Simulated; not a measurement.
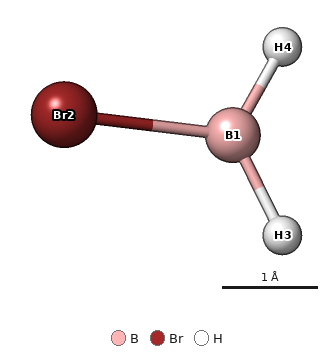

Fig. 1: The structure as given in the input (ball-and-stick view, seen at a tilt; atoms are numbered from 1 in the order of the input).

**Run report: BH₂Br, single-point calculation**

- system: BH₂Br
- method: RKS BLYP-D4/def2-TZVPP

The geometry comes from this level: PBE0-D4/def2-TZVP.

### Input file
```yaml
crystal:
  periodic: [false, false, false]
  atoms:
    - {symbol: B, position_ang: [-0.653243, -0.465829, -0.433307]}
    - {symbol: Br, position_ang: [-0.037984, -1.788641, 0.769891]}
    - {symbol: H, position_ang: [-0.131870, -0.399238, -1.499308]}
    - {symbol: H, position_ang: [-1.535860, 0.244356, -0.073797]}
basis:
  gaussian: {orbitals: def2-TZVPP}
hamiltonian: {xc: {name: BLYP}, dispersion: d4}
```

Launched with:
```bash
dft run in.yaml --threads 2 --pin off --events-out ev --progress --plain --max-ram 4352MiB
```

### The program's output
```
Functional definition: BLYP
  name "BLYP"
  cite "Becke, Phys. Rev. A 38, 3098 (1988) doi:10.1103/PhysRevA.38.3098"
  cite "Lee, Yang & Parr, Phys. Rev. B 37, 785 (1988) doi:10.1103/PhysRevB.37.785"
  parameter beta = 0.0042
  parameter a = 0.04918
  parameter b = 0.132
  parameter c = 0.2533
  parameter d = 0.349
  exchange = b88_x(beta = beta)
  correlation = lyp_c(a = a, b = b, c = c, d = d)
663 factors; their error is unknown
mean field evaluation 1: about -70752.1909 eV, gradient 3.6e1 eV
mean field evaluation 2: about -70747.6005 eV, gradient 5.1e1 eV
mean field evaluation 4: about -70755.9311 eV, gradient 1.8e0 eV
mean field evaluation 8: about -70755.9092 eV, gradient 6.5e-2 eV
mean field -70755.90925573 eV, -2600.2317050701 hartree, gradient 5.1e-5 eV, S^2 0.000000; 0 other end points of the search recorded, 0 dependent functions left out
reference -70755.90952635 eV, -2600.2317150152 hartree; 21, 21 occupied and 86, 86 virtual orbitals, 663 factors
Total energy: -70756.01110784 eV, -2600.2354480664 hartree
```

### Results in brief

- outcome: converged
- total energy: −70756.0111 eV
- mean-field energy: −70755.9095 eV
- dispersion energy: −0.1016 eV
- SCF solution under orbital rotations: stable
- hardware: 2 threads of AMD EPYC, 108 GiB of memory available, shared host
- wall time: 0.9 s (CPU time 1.6 s)
- peak memory: 0.37 GiB
